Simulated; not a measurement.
# How the atoms of BN vibrate

BN (space group R3m, No. 160), with a = 2.488 Å and c = 9.652 Å. The arrows show how the atoms move in one of the vibrations at the zone centre; half a period later all arrows turn round. Modes computed with LDA by linear response (a plane-wave cutoff of 1143 eV and 9 × 9 × 9 k-points).

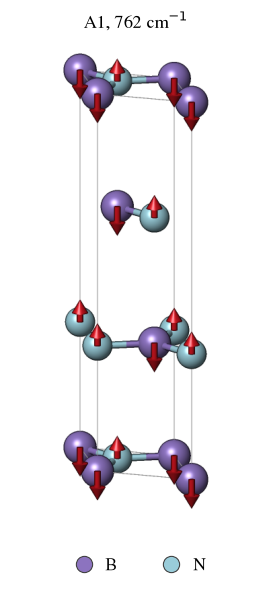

The A1 mode at 762 cm⁻¹: the B and N atoms move against each other, B 1.3 times as far as N, the inverse of their mass ratio. It absorbs infrared light. The electric field that a polar vibration sets up near the zone centre splits off a longitudinal mode at a higher frequency, which isn't drawn here.

Cost of the run (DFPT phonons, LDA, BN, 2 atoms, k-mesh 9×9×9, cutoff 1142.9 eV): 20 s of wall time on 4 threads of Arm Neoverse V2, shared host.
